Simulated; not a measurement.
# Ni3Se4 (Wilkmanite): relaxation and properties, part 3 of 4

The task, for Ni3Se4 (Wilkmanite): relax cell and atoms and see whether it has a gap, which orbitals make up the states near it and how charge is shared.

DFT PBE, scalar-relativistic, plane waves, PAW. The steps go on from the part before.

## Step 4: Relaxing cell and atoms

File input.yaml:

```yaml
crystal:
  lattice:
    - [6.0645599282, -1.8385720639, -0.053718309]
    - [6.0645599282, 1.8385720639, -0.053718309]
    - [-3.1958050233, 0.0, 5.3184894778]
  atoms:
    - { symbol: Ni, position: [0.0, 0.0, 0.0] }
    - { symbol: Ni, position: [0.7404767977, 0.7404767977, 0.7601880979] }
    - { symbol: Ni, position: [0.2595232023, 0.2595232023, 0.2398119021] }
    - { symbol: Se, position: [0.8812301242, 0.8812301242, 0.2200761857] }
    - { symbol: Se, position: [0.1187698758, 0.1187698758, 0.7799238143] }
    - { symbol: Se, position: [0.3642830377, 0.3642830377, 0.706296628] }
    - { symbol: Se, position: [0.6357169623, 0.6357169623, 0.293703372] }
basis:
  ecutwfc: 420
kpoints:
  mp_grid: { grid: [10, 10, 8] }
hamiltonian:
  xc: pbe
scf:
  occupations: { method: gaussian, width: 0.1 }
output:
  forces: true
  stress: true
  eigenvalues: true
  write_density: true
  write_potential: true
  elf: true
  volumetric_format: npy
relax:
  adjacent_minimum: "off"
  f_tol: 0.005
  max_steps: 80
  cell: { stress_tol: 0.05 }
```

Run with:

```console
dft run input.yaml --threads 8 --pin off --max-ram 22528MiB --backend cpu --events-out ev --progress --plain --runs-dir out
```

Log:

```text
Warning: RAYON_NUM_THREADS=8 ignored (pool sized by the plan → 8); use --threads N
Engine: dft, x86_64-unknown-linux-gnu
Pseudopotentials: kind: paw
Pseudopotential: Ni, paw, valence charge 18, recommended cutoff 420 eV (normal), Ni.paw
Pseudopotential: Se, paw, valence charge 16, recommended cutoff 420 eV (normal), Se.paw
Functional definition: PBE
  parameter kappa = 0.804
  parameter beta = 0.06672455060314922
  exchange = pbe_x(kappa = kappa, mu = beta*pi^2/3)
  correlation = pbe_c(beta = beta)
Crystal: 7 atoms, lattice volume = 117.972 Å³
Basis set: ecut = 420 eV, 2309 PW (Γ), exchange–correlation on 90×90×90 points (8 copies of the dense FFT grid, shifted against one another)
Bands: 71, of which v1, the nominal top of the filled ones, is band 59 counted from 1 (58 counted from 0)
Symmetry: 4 space group operations
Space group: C2/m (ITA 12), of the structure as read, at distance tolerance 4.9e-5 Å
k-points: 227 of 800
Non-local potential: Ni, projectors of the file, l = 0: 3, l = 1: 2, l = 2: 3, l = 3: 1
Non-local potential: Se, projectors of the file, l = 0: 2, l = 1: 2, l = 2: 3, l = 3: 1
PAW form: soft (Blöchl's): semilocal exchange-correlation on the pseudo side does not see the compensation charge
PAW one-centre angular grid: Ni, 590 points (default); XC on 64 Gauss nodes
PAW one-centre angular grid: Se, 590 points (default); XC on 64 Gauss nodes
Initial density: superposition of atomic densities (neutral atoms: chi_scale 0, normalization atom), corrected by the library's trained network
Initial wavefunctions: pseudopotential atomic-orbital guess
Functional: x = pbe(κ = 0.804, μ = 0.2195149727645171), c = pbe(β = 0.06672455060314922)
SCF iter   1: F=—  HF=-39397.429059 eV  |F-HF|=—  |Δ(HF+E_count)|=         —  Δρ=4.85e-3  dr2=1.07e-2  ethr=1.77e-3  ⟨swp⟩=5.0  Hψ=54405  notcnv=0  defer=209
preconditioner: auto → LDOS  [metal: Δε(μ)=0.003 eV  Ē_g=9.071 eV  σ=0.100 eV  W_gap=0.02  n_scr=46 (ndim 8)  ℏωp=25.1 eV  f_vac=0.032  D(μ)=3.89/eV (n_scr^D=34)  β→1.0]
SCF iter   2: F=—  HF=-39397.428759 eV  |F-HF|=—  |Δ(HF+E_count)|=   3.00e-4  Δρ=2.60e-3  dr2=4.99e-3  ethr=9.03e-6  ⟨swp⟩=2.0  Hψ=32148  notcnv=0  defer=632
SCF iter   3: F=—  HF=-39397.427236 eV  |F-HF|=—  |Δ(HF+E_count)|=   1.52e-3  Δρ=1.41e-3  dr2=1.76e-3  ethr=4.23e-6  ⟨swp⟩=2.1  Hψ=27717  notcnv=0  defer=632
SCF iter   4: F=—  HF=-39397.427025 eV  |F-HF|=—  |Δ(HF+E_count)|=   2.11e-4  Δρ=2.80e-4  dr2=7.13e-5  ethr=1.49e-6  ⟨swp⟩=2.0  Hψ=19039  notcnv=0  defer=632
SCF iter   5: F=—  HF=-39397.427071 eV  |F-HF|=—  |Δ(HF+E_count)|=   4.62e-5  Δρ=7.50e-5  dr2=3.88e-6  ethr=6.04e-8  ⟨swp⟩=2.0  Hψ=20169  notcnv=0  defer=632
SCF iter   6: F=—  HF=-39397.427073 eV  |F-HF|=—  |Δ(HF+E_count)|=   1.78e-6  Δρ=5.90e-5  dr2=3.41e-6  ethr=3.29e-9  ⟨swp⟩=2.0  Hψ=28041  notcnv=0  defer=632
SCF iter   7: F=—  HF=-39397.427073 eV  |F-HF|=—  |Δ(HF+E_count)|=   8.03e-8  Δρ=4.34e-5  dr2=1.67e-6  ethr=2.89e-9  ⟨swp⟩=1.0  Hψ=14931  notcnv=0  defer=632
SCF iter   8: F=-39397.427073 eV  HF=-39397.427073 eV  |F-HF|=7.52e-8  |Δ(HF+E_count)|=   6.72e-8  Δρ=9.36e-6  dr2=7.72e-8  ethr=8.47e-11  ⟨swp⟩=11.6  Hψ=125590  notcnv=0
SCF 1 converged in 8 iterations: F = -39397.427073 eV  dr2 = 7.72e-8
relax step   1: F+E_penalty+E_count = -39397.42707269 eV  Δ(F+E_penalty+E_count) = +0.000e0 eV  max|allowed force component| = 2.645e-2 eV/Å  Δτ_max = 0.0000 Å  P = -0.055 GPa  Ω = 117.972 Å³  (8 SCF iters, dr2 threshold 1.00e-7 eV, accepted)
Crystal: 7 atoms, lattice volume = 118.006 Å³
Initial density: handed on by an earlier stage of this run
Initial wavefunctions: those handed on with the density
iter 1 solved again at ethr=3.72e-7 eV; its pass at ethr=3.10e-3 eV (dr2=4.39e-4 eV) is discarded
SCF iter   1: F=—  HF=-39397.427363 eV  |F-HF|=—  |Δ(HF+E_count)|=         —  Δρ=6.52e-4  dr2=4.40e-4  ethr=3.72e-7  ⟨swp⟩=2.1  Hψ=63855  notcnv=0
preconditioner: auto → LDOS  [metal: Δε(μ)=0.002 eV  Ē_g=9.070 eV  σ=0.100 eV  W_gap=0.01  n_scr=46 (ndim 8)  ℏωp=25.1 eV  f_vac=0.031  D(μ)=3.94/eV (n_scr^D=34)  β→1.0]
SCF iter   2: F=—  HF=-39397.427363 eV  |F-HF|=—  |Δ(HF+E_count)|=   3.95e-7  Δρ=3.33e-4  dr2=2.07e-4  ethr=3.72e-7  ⟨swp⟩=2.0  Hψ=24549  notcnv=0
SCF iter   3: F=—  HF=-39397.427308 eV  |F-HF|=—  |Δ(HF+E_count)|=   5.52e-5  Δρ=1.05e-4  dr2=1.63e-5  ethr=1.76e-7  ⟨swp⟩=2.0  Hψ=21861  notcnv=0
SCF iter   4: F=—  HF=-39397.427357 eV  |F-HF|=—  |Δ(HF+E_count)|=   4.92e-5  Δρ=3.89e-5  dr2=1.30e-6  ethr=1.38e-8  ⟨swp⟩=2.0  Hψ=21179  notcnv=0
SCF iter   5: F=—  HF=-39397.427357 eV  |F-HF|=—  |Δ(HF+E_count)|=   1.59e-7  Δρ=1.48e-5  dr2=1.98e-7  ethr=1.10e-9  ⟨swp⟩=2.0  Hψ=28007  notcnv=0
SCF iter   6: F=-39397.427357 eV  HF=-39397.427357 eV  |F-HF|=7.86e-10  |Δ(HF+E_count)|=   1.14e-8  Δρ=4.11e-6  dr2=7.58e-9  ethr=3.71e-11  ⟨swp⟩=8.0  Hψ=98957  notcnv=0
SCF 2 converged in 6 iterations: F = -39397.427357 eV  dr2 = 7.58e-9
relax step   2: F+E_penalty+E_count = -39397.42735659 eV  Δ(F+E_penalty+E_count) = -2.839e-4 eV  max|allowed force component| = 1.164e-2 eV/Å  Δτ_max = 0.0050 Å  P = -0.033 GPa  Ω = 118.006 Å³  energy of the carried Pulay correction = -5.577e-6 eV  (6 SCF iters, dr2 threshold 4.37e-8 eV, accepted)
Crystal: 7 atoms, lattice volume = 117.966 Å³
iter 1 solved again at ethr=9.73e-8 eV; its pass at ethr=3.10e-3 eV (dr2=1.15e-4 eV) is discarded
SCF iter   1: F=—  HF=-39397.427440 eV  |F-HF|=—  |Δ(HF+E_count)|=         —  Δρ=3.89e-4  dr2=1.15e-4  ethr=9.73e-8  ⟨swp⟩=2.0  Hψ=62042  notcnv=0
preconditioner: auto → LDOS  [metal: Δε(μ)=0.003 eV  Ē_g=9.073 eV  σ=0.100 eV  W_gap=0.02  n_scr=46 (ndim 8)  ℏωp=25.1 eV  f_vac=0.031  D(μ)=3.94/eV (n_scr^D=34)  β→1.0]
SCF iter   2: F=—  HF=-39397.427430 eV  |F-HF|=—  |Δ(HF+E_count)|=   9.77e-6  Δρ=1.80e-4  dr2=2.82e-5  ethr=9.71e-8  ⟨swp⟩=2.0  Hψ=25901  notcnv=0
SCF iter   3: F=—  HF=-39397.427420 eV  |F-HF|=—  |Δ(HF+E_count)|=   1.00e-5  Δρ=4.94e-5  dr2=2.43e-6  ethr=2.39e-8  ⟨swp⟩=2.0  Hψ=24998  notcnv=0
SCF iter   4: F=—  HF=-39397.427475 eV  |F-HF|=—  |Δ(HF+E_count)|=   5.52e-5  Δρ=2.45e-5  dr2=4.59e-7  ethr=2.06e-9  ⟨swp⟩=2.0  Hψ=29529  notcnv=0
SCF iter   5: F=-39397.427475 eV  HF=-39397.427475 eV  |F-HF|=4.66e-9  |Δ(HF+E_count)|=   6.93e-8  Δρ=3.53e-6  dr2=9.58e-9  ethr=2.37e-11  ⟨swp⟩=7.0  Hψ=105638  notcnv=0
SCF 3 converged in 5 iterations: F = -39397.427475 eV  dr2 = 9.58e-9
relax step   3: F+E_penalty+E_count = -39397.42747515 eV  Δ(F+E_penalty+E_count) = -1.186e-4 eV  max|allowed force component| = 3.120e-3 eV/Å  Δτ_max = 0.0034 Å  P = +0.017 GPa  Ω = 117.966 Å³  energy of the carried Pulay correction = +1.140e-6 eV  (5 SCF iters, dr2 threshold 2.79e-8 eV, accepted)
Initial wavefunctions: pseudopotential atomic-orbital guess (no wavefunctions were taken with the density)
iter 1 solved again at ethr=1.50e-7 eV; its pass at ethr=3.10e-3 eV (dr2=1.77e-4 eV) is discarded
SCF iter   1: F=—  HF=-39397.427419 eV  |F-HF|=—  |Δ(HF+E_count)|=         —  Δρ=5.28e-6  dr2=8.18e-9  ethr=1.50e-7  ⟨swp⟩=3.1  Hψ=98193  notcnv=0
eigensolver tolerance schedule: the retry pair's looser diagonalisation over-reported the residual by 21614.13 of it (diagonalisation noise at an unbounded share of the residual, at the tolerance the schedule requests for it); recorded, not acted on — ethr = c·dr2/N_el stays at c = 1.0e-1
preconditioner: auto → LDOS  [metal: Δε(μ)=0.003 eV  Ē_g=9.074 eV  σ=0.100 eV  W_gap=0.02  n_scr=46 (ndim 8)  ℏωp=25.1 eV  f_vac=0.031  D(μ)=3.94/eV (n_scr^D=34)  β→1.0]
SCF iter   2: F=—  HF=-39397.427474 eV  |F-HF|=—  |Δ(HF+E_count)|=   5.53e-5  Δρ=1.64e-6  dr2=4.57e-9  ethr=6.93e-12  ⟨swp⟩=3.1  Hψ=42892  notcnv=0
SCF iter   3: F=—  HF=-39397.427474 eV  |F-HF|=—  |Δ(HF+E_count)|=   1.51e-9  Δρ=9.21e-7  dr2=9.32e-10  ethr=3.87e-12  ⟨swp⟩=2.0  Hψ=21499  notcnv=0
SCF iter   4: F=—  HF=-39397.427474 eV  |F-HF|=—  |Δ(HF+E_count)|=  4.22e-10  Δρ=2.82e-7  dr2=7.22e-11  ethr=1.00e-12  ⟨swp⟩=2.0  Hψ=20932  notcnv=0
SCF iter   5: F=-39397.427474 eV  HF=-39397.427474 eV  |F-HF|=1.46e-11  |Δ(HF+E_count)|=  2.91e-11  Δρ=1.76e-7  dr2=2.47e-11  ethr=1.00e-12  ⟨swp⟩=6.6  Hψ=82548  notcnv=0
SCF 4 converged in 5 iterations: F = -39397.427474 eV  dr2 = 2.47e-11
relax step   4: F+E_penalty+E_count = -39397.42747395 eV  Δ(F+E_penalty+E_count) = +1.191e-6 eV  max|allowed force component| = 3.112e-3 eV/Å  Δτ_max = 0.0000 Å  P = +0.017 GPa  Ω = 117.966 Å³  stress off target by 3.52e-2 GPa  SCF on the basis re-selected at this cell (its energy is not comparable with the rows above)  (5 SCF iters)
basis re-selected at this cell: Δ(F+E_penalty+E_count) = +1.191e-6 eV, ΔP = +0.000 GPa vs the last step (what re-selecting the basis moved, of the pressure what is left beyond the Pulay correction that the steps carried, after the strain that the cell walked since its last selection, with what the two solves' SCF thresholds leave and, on support functions, any second-order correction that the steps lacked; it is no measure of the basis error at this ecutwfc). This SCF's stress stands 3.52e-2 GPa from its target on what of the cell is left free (relax.cell.stress_tol is 5.00e-2 GPa) and its largest allowed force component is 3.11e-3 eV/Å (relax.f_tol is 5.00e-3 eV/Å): within both
SCF converged after 5 iterations
Free energy (F): -39397.427474 eV
Harris-Foulkes:  -39397.427474 eV  (|F-HF|=1.46e-11)
Internal energy: -39397.407788 eV  (E = F + TS)
E sigma→0 (E₀):  -39397.417631 eV
Entropy (-TS):   -0.019686 eV (-2.812 meV/atom)
Fermi energy:    12.767861 eV
--- Per-component energies (eV) ---
  E_band       = -2439.957101
  E_kinetic    = 1321.398521
  E_local      = -21665.861236  (includes V_loc(G=0)·N_el)
  E_nonlocal   = -456.945263
  E_hartree    = 9903.981440
  E_xc         = -669.568501
  E_vxc        = -718.878603  (∫ρ·V_xc dr)
  E_paw        = -12549.526075  (= ΣΔE_a)
  E_vpaw       = -727.632878  (= ΣTr[D̂ρ^β])
  E_aug_tail   = -0.000776  (compensation charges beyond the density's cutoff)
  E_ewald      = -15280.885899
  E_smearing   = -0.019686  (= −TS)
  E_closure    = -0.000000  (closes the sum)
  Σ components = -39397.427474   (vs F -39397.427474, Δ=0.00e0)
--- Forces (eV/Å), atoms counted from 1 ---
  atom   1  Ni     0.00000000     0.00000000     0.00000000
  atom   2  Ni     0.00007374     0.00000000     0.00026336
  atom   3  Ni    -0.00007374     0.00000000    -0.00026336
  atom   4  Se     0.00152148     0.00000000    -0.00290066
  atom   5  Se    -0.00152148     0.00000000     0.00290066
  atom   6  Se     0.00194968     0.00000000     0.00311213
  atom   7  Se    -0.00194968     0.00000000    -0.00311213
  max |Σ_I F_I| component: 8.67e-19 eV/Å
--- Stress (GPa, compression-positive) ---
        0.034639       0.000000      -0.005579
        0.000000       0.032889       0.000000
       -0.005579       0.000000      -0.016244
  P = ⅓ Tr σ = 0.0171 GPa (0.171 kbar)
--- Band table (eV; the first three rows and the last of 227) ---
  k-point 0: bands = ["-90.6911", "-90.6910", "-90.4915", "-51.1263", "-51.1241", "-51.1130", "-51.1123", "-51.0681", "-51.0653", "-51.0264", "-50.8707", "-50.8301", "-35.6674", "-35.6651", "-35.6648", "-35.6636", "-35.6344", "-35.6342", "-35.6339", "-35.6333", "-35.6242", "-35.6223", "-35.5763", "-35.5749", "-35.5717", "-35.5712", "-35.5498", "-35.5494", "-35.5273", "-35.5270", "-35.5257", "-35.5248", "-2.6864", "-0.6140", "-0.5169", "-0.1211", "5.7458", "5.9845", "6.6104", "8.3829", "8.4745", "8.8114", "9.3531", "9.4236", "9.7008", "10.3568", "10.5645", "10.5994", "10.7072", "10.8262", "10.8808", "10.9501", "11.0675", "11.7449", "11.9325", "11.9377", "12.3508", "12.6674", "12.9726", "13.1189", "13.6783", "14.0468", "14.0809", "16.6330", "16.6694", "16.9063", "17.7636", "19.8659", "19.8877", "20.0544", "20.3232"]
  k-point 1: bands = ["-90.6911", "-90.6910", "-90.4915", "-51.1262", "-51.1242", "-51.1130", "-51.1123", "-51.0681", "-51.0653", "-51.0264", "-50.8707", "-50.8301", "-35.6674", "-35.6653", "-35.6646", "-35.6636", "-35.6343", "-35.6342", "-35.6339", "-35.6333", "-35.6242", "-35.6224", "-35.5763", "-35.5749", "-35.5718", "-35.5712", "-35.5498", "-35.5493", "-35.5275", "-35.5268", "-35.5258", "-35.5247", "-2.6264", "-0.7183", "-0.5263", "-0.1485", "5.8751", "6.0727", "6.7460", "8.4073", "8.4505", "8.8052", "9.3559", "9.4393", "9.7048", "10.2952", "10.5130", "10.5263", "10.7285", "10.7879", "10.8905", "10.9484", "11.0769", "11.6046", "11.8562", "12.0776", "12.1149", "12.6644", "12.9958", "13.0149", "13.5506", "14.0127", "14.0807", "16.5134", "16.9684", "17.1967", "17.9906", "19.7247", "20.0161", "20.2975", "20.4902"]
  k-point 2: bands = ["-90.6911", "-90.6910", "-90.4915", "-51.1261", "-51.1243", "-51.1130", "-51.1123", "-51.0681", "-51.0653", "-51.0264", "-50.8707", "-50.8301", "-35.6674", "-35.6656", "-35.6643", "-35.6636", "-35.6342", "-35.6342", "-35.6339", "-35.6334", "-35.6240", "-35.6225", "-35.5762", "-35.5748", "-35.5719", "-35.5712", "-35.5498", "-35.5493", "-35.5277", "-35.5266", "-35.5259", "-35.5246", "-2.4502", "-1.0094", "-0.5315", "-0.2167", "6.1466", "6.4147", "7.0752", "8.3959", "8.4750", "8.7830", "9.3665", "9.4097", "9.6959", "9.9758", "10.3576", "10.3896", "10.7379", "10.7426", "10.8574", "10.9425", "11.1391", "11.5118", "11.5364", "11.9787", "12.2810", "12.5190", "12.6591", "13.1364", "13.4112", "13.8507", "14.0961", "16.5213", "17.3324", "17.8038", "18.4795", "19.7101", "20.3731", "20.4260", "20.9235"]
  k-point 226: bands = ["-90.6911", "-90.6910", "-90.4915", "-51.1259", "-51.1245", "-51.1129", "-51.1124", "-51.0678", "-51.0655", "-51.0264", "-50.8707", "-50.8301", "-35.6674", "-35.6651", "-35.6648", "-35.6636", "-35.6343", "-35.6342", "-35.6339", "-35.6333", "-35.6242", "-35.6223", "-35.5762", "-35.5750", "-35.5717", "-35.5714", "-35.5498", "-35.5494", "-35.5273", "-35.5270", "-35.5257", "-35.5248", "-1.9708", "-1.6629", "-0.4509", "-0.3544", "6.5041", "7.3676", "7.6521", "8.2624", "8.4197", "9.0798", "9.0855", "9.1242", "9.4373", "9.6178", "9.8285", "10.2509", "10.6709", "10.7372", "10.8981", "10.9788", "11.0479", "11.1541", "11.1816", "11.7272", "12.1856", "12.3576", "12.4599", "13.2393", "13.6492", "14.1748", "14.1913", "17.4920", "17.5245", "18.3094", "18.3260", "20.1770", "20.2991", "20.6047", "21.0588"]
--- Relaxed structure (3 steps of the walk, 3 accepted, 1 SCFs on fresh bases) ---
  F+E_penalty+E_count = -39397.42747395 eV   max|allowed force component| = 3.112e-3 eV/Å   (the final SCF, on the basis selected at the relaxed cell)
  cell:  # Å, volume = 117.9657 Å³
    - [6.061917549797825, -1.838538428655141, -0.054672304466623335]
    - [6.061917549797825, 1.838538428655141, -0.054672304466623335]
    - [-3.195226112672625, -8.688215437675403e-19, 5.321098027387175]
  atoms:
    - { symbol: Ni, position: [1.5428461254666667e-21, 1.5428461254666818e-21, 5.855603029387601e-21] }
    - { symbol: Ni, position: [0.7404411981306593, 0.7404411981306593, 0.7599373692450981] }
    - { symbol: Ni, position: [0.2595588018693408, 0.2595588018693408, 0.24006263075490195] }
    - { symbol: Se, position: [0.880567249687039, 0.880567249687039, 0.21883067556179595] }
    - { symbol: Se, position: [0.119432750312961, 0.119432750312961, 0.7811693244382039] }
    - { symbol: Se, position: [0.36461675242981795, 0.36461675242981795, 0.7057130293484194] }
    - { symbol: Se, position: [0.6353832475701819, 0.6353832475701819, 0.29428697065158055] }
```

It took 3.1 min on 8 threads of an x86-64 CPU, shared host; peak memory 1.7 GiB.

The steps of the relaxation:

```csv
step,energy from step 1 (eV/cell),largest force component (eV/Å),pressure (GPa),volume (Å³)
1,0.0000,0.0265,-0.06,117.97
2,-0.0003,0.0116,-0.03,118.01
3,-0.0004,0.0031,0.02,117.97
4,-0.0004,0.0031,0.02,117.97
```

Step 1 is the start. Step 4 repeats the geometry before it on a plane-wave basis chosen anew for that cell, so its energy need not be comparable with the rows above.

Lengths and angles in the start's conventional setting:

|  | before | after | change |
| --- | --- | --- | --- |
| a (Å) | 11.991 | 11.992 | 0.0 % |
| b (Å) | 3.677 | 3.677 | 0.0 % |
| c (Å) | 6.205 | 6.207 | 0.0 % |
| β (°) | 120.41 | 120.45 | 0.0 % |
| volume (Å³/atom) | 16.85 | 16.85 | 0.0 % |
| shortest distance (Å) | 2.401 | 2.398 | -0.1 % |
| space group (0.01 Å) | C2/m | C2/m | same |

Forces and stress were held to the start's 4 operations: a distortion of lower symmetry was not tested.

The maps below are laid out on this run's own conventional cell (a, b, c = 11.992, 3.677, 6.207 Å).

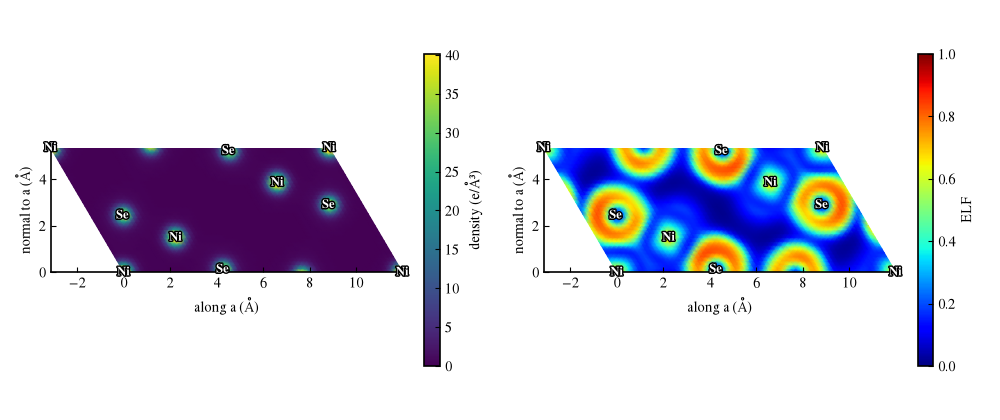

Density (left) and ELF (right) in a lattice plane of the grid's cell (edges 11.99 and 6.21 Å, at 0.000 of the third edge), which holds Ni and Se. Only atoms in the plane are labelled; the density scale stops at 40.12 e/Å³. Both are smooth fields of the valence electrons: close to the nuclei they are not physical.

Outside the cores ELF peaks at 0.83 on the Se–Ni line, 0.8 Å from Se; 0.83 in the shell around Se, 0.8 Å from Se; 0.82 beside Se, off the lines to its neighbours, 0.9 Å from Se.

(Continued in part 4 of 4.)
